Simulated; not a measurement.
**A convergence test on CaS (Oldhamite): k mesh of the density**

Aim: see how gap, energy and time of CaS (Oldhamite) follow the k mesh of the density.

Method: DFT, PBE, plane waves, PAW; PAW set soft_1.

The database entry behind the starting cell differs from later determinations by our own check (0.1 to 0.3 % short, probably kX units), so it need not match the best structure at ambient conditions.

### Step 1. Starting point

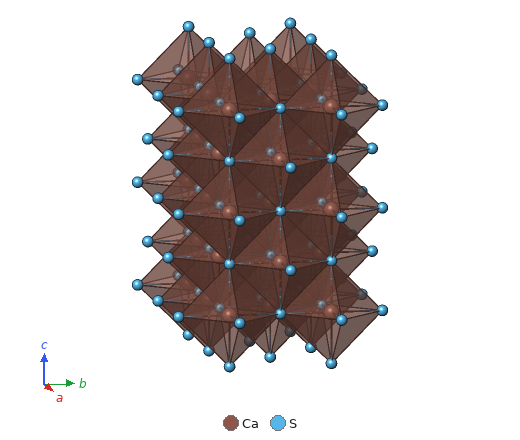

Start, viewed slightly off an axis; calcium brown, sulfur blue. 2×1×2 cells are drawn. This picture shows the conventional cell, with its axes. Some periodic images of atoms are drawn too.

Coordinates:

```cif
data_structure
_symmetry_space_group_name_H-M 'P 1'
_symmetry_Int_Tables_number 1
_cell_length_a 4.0206
_cell_length_b 4.0206
_cell_length_c 4.0206
_cell_angle_alpha 60.000
_cell_angle_beta 60.000
_cell_angle_gamma 60.000
_cell_volume 45.96
loop_
_atom_site_label
_atom_site_type_symbol
_atom_site_fract_x
_atom_site_fract_y
_atom_site_fract_z
_atom_site_occupancy
Ca1 Ca 0.00000 0.00000 0.00000 1
S2 S 0.50000 0.50000 0.50000 1
```

The cell and positions come from the Crystallography Open Database and are kept as given unless a step says otherwise.

### Step 2. k mesh of the density: 2×2×2

input.yaml reads:

```yaml
crystal:
  lattice:
    - [0.0, 2.843, 2.843]
    - [2.843, 0.0, 2.843]
    - [2.843, 2.843, 0.0]
  atoms:
    - { symbol: Ca, position: [0.0, 0.0, 0.0] }
    - { symbol: S, position: [0.5, 0.5, 0.5] }
kpoints:
  mp_grid: { grid: [2, 2, 2] }
  band_path:
    path:
      - [0.0, 0.0, 0.0]
      - [0.5, 0.0, 0.5]
      - [0.625, 0.25, 0.625]
      - [0.375, 0.375, 0.75]
      - [0.5, 0.5, 0.5]
      - [0.5, 0.25, 0.75]
    npoints: 1
hamiltonian:
  xc: pbe
  pseudopotentials: { kind: paw, paw: { folder: soft_1 } }
scf:
  occupations: { method: fixed }
  n_extra_bands: 4
output:
  eigenvalues: true
```

Started as:

```bash
dft run input.yaml --threads 24 --pin off --max-ram 82944MiB --backend cuda --events-out ev --progress --plain --runs-dir out --devices 1 --max-vram 78GiB
```

Numbers of over 12 decimals in the logs are rounded to 6 here.

Output:

```text
scf.n_extra_bands = 4 over 8 filled bands (N_el = 16.0): the run solves 12 bands
GPUs: using 1 of 1 available (devices: 1).
Engine: dft, aarch64-unknown-linux-gnu
Pseudopotentials: kind: paw
Pseudopotential: Ca, paw, valence charge 10, recommended cutoff 420 eV (normal), soft_1/Ca.paw
Pseudopotential: S, paw, valence charge 6, recommended cutoff 420 eV (normal), soft_1/S.paw
Functional definition: PBE
  parameter kappa = 0.804
  parameter beta = 0.066725
  exchange = pbe_x(kappa = kappa, mu = beta*pi^2/3)
  correlation = pbe_c(beta = beta)
device memory: the entry about to start is reckoned to put 1.3 GiB on a device that reports 180.3 GiB free (of which the cap on the GPU budget leaves the run 78.0 GiB)
GPU FFT provider: cuFFT
GPU libraries: cuBLAS 13.8.1, cuFFT 12.4.0, cuSOLVER 12.3.2
GPU matrix products: emulated (plane waves: as basis.precision tells), large ones in fixed point in workspaces of 1.00 GiB
Crystal: 2 atoms, lattice volume = 45.958 Å³
Basis set: ecut = 420 eV, 893 PW (Γ)
Bands: 12, of which v1, the nominal top of the filled ones, is band 8 counted from 1 (7 counted from 0)
Symmetry: 48 space group operations
Space group: Fm-3m (ITA 225), of the structure as read, at distance tolerance 3.6e-5 Å
k-points: 3 of 8
Non-local potential: Ca, projectors of the file, l = 0: 3, l = 1: 2, l = 2: 2
Non-local potential: S, projectors of the file, l = 0: 2, l = 1: 2, l = 2: 1
PAW form: soft (Blöchl's): semilocal exchange-correlation on the pseudo side does not see the compensation charge
PAW one-centre angular grid: Ca, 110 points (default); XC on 64 Gauss nodes
PAW one-centre angular grid: S, 110 points (default); XC on 64 Gauss nodes
Initial density: superposition of atomic densities (chi_scale 0.1, normalization cell, long waves kept (reshape's long-wave potential 0.00 eV rms))
Initial wavefunctions: pseudopotential atomic-orbital guess
GPU buffer pool allocated for 19683 grid points (all kernels)
GPU transforms: local potential and band sums: pruned to the plane-wave sphere, on 25×27×27
Functional: x = pbe(κ = 0.804, μ = 0.219515), c = pbe(β = 0.066725)
SCF iter   1: F=—  HF=-2722.875103 eV  |F-HF|=—  |Δ(HF+E_count)|=         —  Δρ=3.53e-2  dr2=7.14e-1  ethr=3.10e-3  ⟨swp⟩=4.0  Hψ=200  notcnv=0  defer=2
preconditioner: auto → none  [insulator: Δε(μ)=1.700 eV  Ē_g=8.270 eV  n_scr=14 (ndim 8)  ℏωp=15.5 eV  f_vac=0.000  ε∞_Penn≈4.5]
SCF iter   2: F=—  HF=-2722.651839 eV  |F-HF|=—  |Δ(HF+E_count)|=   2.23e-1  Δρ=1.31e-2  dr2=8.67e-2  ethr=3.10e-3  ⟨swp⟩=3.3  Hψ=99  notcnv=0  defer=1
SCF iter   3: F=—  HF=-2722.668146 eV  |F-HF|=—  |Δ(HF+E_count)|=   1.63e-2  Δρ=5.54e-3  dr2=1.14e-2  ethr=5.42e-4  ⟨swp⟩=2.0  Hψ=55  notcnv=0  defer=3
SCF iter   4: F=—  HF=-2722.671753 eV  |F-HF|=—  |Δ(HF+E_count)|=   3.61e-3  Δρ=1.45e-3  dr2=1.14e-3  ethr=7.11e-5  ⟨swp⟩=3.3  Hψ=59  notcnv=0  defer=5
SCF iter   5: F=—  HF=-2722.672296 eV  |F-HF|=—  |Δ(HF+E_count)|=   5.43e-4  Δρ=1.55e-4  dr2=8.45e-6  ethr=7.15e-6  ⟨swp⟩=2.3  Hψ=56  notcnv=0  defer=5
SCF iter   6: F=—  HF=-2722.672342 eV  |F-HF|=—  |Δ(HF+E_count)|=   4.65e-5  Δρ=5.22e-5  dr2=2.12e-6  ethr=5.28e-8  ⟨swp⟩=2.3  Hψ=58  notcnv=0  defer=4
SCF iter   7: F=-2722.672341 eV  HF=-2722.672341 eV  |F-HF|=4.07e-8  |Δ(HF+E_count)|=   7.92e-7  Δρ=7.57e-6  dr2=4.52e-8  ethr=6.25e-10  ⟨swp⟩=5.3  Hψ=202  notcnv=0
SCF 1 converged in 7 iterations: F = -2722.672341 eV  dr2 = 4.52e-8
[...]
device memory: the entry about to start is reckoned to put 1.4 GiB on a device that reports 180.3 GiB free (of which the cap on the GPU budget leaves the run 78.0 GiB)
NSCF: frozen V_eff on 6 k-points
SCF converged after 7 iterations
Free energy (F): -2722.672341 eV
Harris-Foulkes:  -2722.672341 eV  (|F-HF|=4.07e-8)
Internal energy: -2722.672341 eV  (E = F + TS)
E sigma→0 (E₀):  -2722.672341 eV
Fermi energy:    6.278026 eV
--- Per-component energies (eV) ---
  E_band       = -131.929287
  E_kinetic    = 363.701120
  E_local      = -831.191096  (includes V_loc(G=0)·N_el)
  E_nonlocal   = 124.036174
  E_hartree    = 268.877853
  E_xc         = -219.175474
  E_vxc        = -244.536608  (∫ρ·V_xc dr)
  E_paw        = -1473.786823  (= ΣΔE_a)
  E_vpaw       = -81.692233  (= ΣTr[D̂ρ^β])
  E_aug_tail   = -0.000005  (compensation charges beyond the density's cutoff)
  E_ewald      = -955.134092
  E_smearing   = -0.000000  (= −TS)
  E_closure    = 0.000000  (closes the sum)
  Σ components = -2722.672341   (vs F -2722.672341, Δ=0.00e0)
--- Band table (eV) ---
  k-point 0: bands = [... 4 lower, -5.0387, 6.2780, 6.2780, 6.2780, 10.1979, 10.1979, 10.1979, 10.3752]
  k-point 1: bands = [... 4 lower, -4.2028, 3.0911, 5.0639, 5.0639, 11.3844, 12.1176, 12.1971, 12.1971]
  k-point 2: bands = [... 4 lower, -4.3892, 3.9280, 5.4413, 5.4413, 8.4285, 11.6070, 12.1500, 12.7698]
```

Wall time 1 s (1 × NVIDIA GB200 (shared by 2 runs) with 24 threads of Arm Neoverse V2, shared host); peak memory 0.95 GiB.

This step gave:

| Quantity | Value |
| --- | --- |
| gap | 2.150 eV |
| valence top at | Γ |
| conduction bottom at | X |
| least direct gap | 2.987 eV |

The gap is indirect, with the least direct gap 0.84 eV higher.

### Step 3. k mesh of the density: 4×4×4

input.yaml: that of step 2 with these lines changed.

```diff
@@ -9,3 +9,3 @@
 kpoints:
-  mp_grid: { grid: [2, 2, 2] }
+  mp_grid: { grid: [4, 4, 4] }
   band_path:
```

Output:

```text
[...]
GPUs: using 1 of 1 available (devices: 1).
[...]
GPU FFT provider: cuFFT
GPU libraries: cuBLAS 13.8.1, cuFFT 12.4.0, cuSOLVER 12.3.2
[...]
Crystal: 2 atoms, lattice volume = 45.958 Å³
Basis set: ecut = 420 eV, 893 PW (Γ)
Bands: 12, of which v1, the nominal top of the filled ones, is band 8 counted from 1 (7 counted from 0)
[... 1 set-up line as in the run before ...]
[...]
Fermi energy:    6.043228 eV
[...]
--- Band table (eV; the first three rows and the last of 8) ---
  k-point 0: bands = [... 4 lower, -5.2918, 6.0432, 6.0432, 6.0432, 10.1954, 10.1954, 10.1954, 10.2227]
  k-point 1: bands = [... 4 lower, -4.9079, 4.2121, 5.3701, 5.3701, 10.3235, 11.0053, 11.0053, 12.2174]
  k-point 2: bands = [... 4 lower, -4.4748, 2.9358, 4.8790, 4.8790, 11.2611, 12.1096, 12.2390, 12.2390]
  k-point 7: bands = [... 4 lower, -4.5461, 4.2523, 4.2523, 4.4857, 10.8633, 10.8633, 12.0386, 12.4708]
[key lines of the parts left out:]
SCF converged after 7 iterations
Free energy (F): -2723.251399 eV
```

Run time: 2.2 s. Hardware: 1 × NVIDIA GB200 (shared by 2 runs) with 24 threads; peak memory 0.93 GiB; 1.8 s of CPU time.

This step gave:

```yaml
gap: 2.342 eV
valence_top_at: Γ
conduction_bottom_at: X
least_direct_gap: 3.152 eV
```

The gap is 2.342 eV, +0.191 eV from the run before at this level.

### Step 4. k mesh of the density: 8×8×8 (the default)

input.yaml, the sections that differ from step 3:

```yaml
kpoints:
  mp_grid: { grid: [8, 8, 8] }
  band_path:
    path:
      - [[0.0, 0.0, 0.0], [0.5, 0.0, 0.5], [0.625, 0.25, 0.625]]
      - [[0.375, 0.375, 0.75], [0.0, 0.0, 0.0], [0.5, 0.5, 0.5], [0.5, 0.25, 0.75], [0.5, 0.0, 0.5]]
    npoints: 10
scf:
  occupations: { method: fermi_dirac, width: 0.02 }
  n_extra_bands: 4
# crystal, hamiltonian, output: as in step 3
```

Output:

```text
[...]
GPUs: using 1 of 1 available (devices: 1).
[...]
GPU FFT provider: cuFFT
GPU libraries: cuBLAS 13.8.1, cuFFT 12.4.0, cuSOLVER 12.3.2
[...]
Crystal: 2 atoms, lattice volume = 45.958 Å³
Basis set: ecut = 420 eV, 893 PW (Γ)
Bands: 12, of which v1, the nominal top of the filled ones, is band 8 counted from 1 (7 counted from 0)
[... 1 set-up line as in the run before ...]
[...]
Fermi energy:    7.208311 eV
[...]
--- Band table (eV; the first three rows and the last of 29) ---
  k-point 0: bands = [... 4 lower, -5.3026, 6.0332, 6.0332, 6.0332, 10.1955, 10.1955, 10.1955, 10.2166]
  k-point 1: bands = [... 4 lower, -5.1942, 5.3718, 5.8068, 5.8068, 10.1946, 10.4246, 10.4246, 10.9847]
  k-point 2: bands = [... 4 lower, -4.9190, 4.2043, 5.3615, 5.3615, 10.3215, 11.0058, 11.0058, 12.2170]
  k-point 28: bands = [... 4 lower, -4.5579, 4.2447, 4.2447, 4.4779, 10.8617, 10.8617, 12.0386, 12.4722]
[key lines of the parts left out:]
SCF converged after 7 iterations
Free energy (F): -2723.262623 eV
```

Elapsed: 2.2 s, on 1 × NVIDIA GB200 (shared by 2 runs) with 24 threads; peak memory 0.97 GiB; 2 s of CPU time.

This step gave:

* gap: 2.350 eV
* valence top at: Γ
* conduction bottom at: X
* least direct gap: 3.160 eV

The gap is 2.350 eV, +0.008 eV from the run before at this level.

### Step 5. k mesh of the density: 10×10×10

input.yaml, the sections that differ from step 4:

```yaml
kpoints:
  mp_grid: { grid: [10, 10, 10] }
  band_path:
    path:
      - [0.0, 0.0, 0.0]
      - [0.5, 0.0, 0.5]
      - [0.625, 0.25, 0.625]
      - [0.375, 0.375, 0.75]
      - [0.5, 0.5, 0.5]
      - [0.5, 0.25, 0.75]
    npoints: 1
scf:
  occupations: { method: fixed }
  n_extra_bands: 4
# crystal, hamiltonian, output: as in step 4
```

Output:

```text
[...]
GPUs: using 1 of 1 available (devices: 1).
[...]
GPU FFT provider: cuFFT
GPU libraries: cuBLAS 13.8.1, cuFFT 12.4.0, cuSOLVER 12.3.2
[...]
Crystal: 2 atoms, lattice volume = 45.958 Å³
Basis set: ecut = 420 eV, 893 PW (Γ)
Bands: 12, of which v1, the nominal top of the filled ones, is band 8 counted from 1 (7 counted from 0)
[... 1 set-up line as in the run before ...]
[...]
Fermi energy:    6.033109 eV
[...]
--- Band table (eV; the first three rows and the last of 47) ---
  k-point 0: bands = [... 4 lower, -5.3027, 6.0331, 6.0331, 6.0331, 10.1955, 10.1955, 10.1955, 10.2166]
  k-point 1: bands = [... 4 lower, -5.2323, 5.5819, 5.8819, 5.8819, 10.1924, 10.3460, 10.3460, 10.7367]
  k-point 2: bands = [... 4 lower, -5.0419, 4.6692, 5.5423, 5.5423, 10.2403, 10.7390, 10.7390, 11.7645]
  k-point 46: bands = [... 4 lower, -4.5694, 4.0639, 4.4625, 4.5412, 10.1553, 11.5443, 11.9977, 12.5153]
[key lines of the parts left out:]
SCF converged after 7 iterations
Free energy (F): -2723.262655 eV
```

Wall time 1.7 s (1 × NVIDIA GB200 (shared by 2 runs) with 24 threads); peak memory 0.92 GiB; 1.8 s of CPU time.

This step gave:

```yaml
gap: 2.350 eV
valence_top_at: Γ
conduction_bottom_at: X
least_direct_gap: 3.160 eV
```

The gap is 2.350 eV, as in the run before at this level.

### Step 6. The series

Differences are against the last row; a negative gap means that bands overlap, and a run with a band path holds that path's time. Times are wall times on 1 × NVIDIA GB200 (shared by 2 runs) with 24 threads of Arm Neoverse V2, shared host, good to a factor of about two.

| k mesh of the density | gap (eV) | direct gap (eV) | gap error (eV) | energy error (meV/atom) | irreducible k | time |
| --- | --- | --- | --- | --- | --- | --- |
| 2×2×2 | 2.150 | 2.987 | −0.200 | +295.2 | 3 | 1 s |
| 4×4×4 | 2.342 | 3.152 | −0.009 | +5.6 | 8 | 2.2 s |
| 8×8×8 | 2.350 | 3.160 | +0.000 | +0.0 | 29 | 2.2 s |
| 10×10×10 | 2.350 | 3.160 | +0.000 | +0.0 | 47 | 1.7 s |

### Step 7. What came out

| Property | Result |
| --- | --- |
| 2×2×2 | 2.150 eV |
| 4×4×4 | 2.342 eV |
| 8×8×8 | 2.350 eV |
| 10×10×10 | 2.350 eV |

What this shows: The gap holds to 0.02 eV from 4×4×4 on. At 2×2×2 the gap is off by −0.200 eV and the energy by +295 meV/atom. The gap is read over the mesh and added points near the edges, so meshes differ mainly through the density and, for a hybrid, the exchange operator.

[Paths, hosts, dates, memory and timing lines, banners, echoed tables and standing remarks are left out of the program output.]

[Logs are printed without paths, hosts, clocks, repeated set-up lines and the standing remarks that a program may print on its own settings, such as how far it seeks lower states.]

[Runs of the session that timed out or met a known fault of the program may be left out.]

[Cells called generated may have been cut or substituted from an entry of the Crystallography Open Database or the Materials Project.]

[Hosts, paths, dates, database ids (printed as entryN), source tags and the programs' standing remarks are cut or masked in the printed files.]
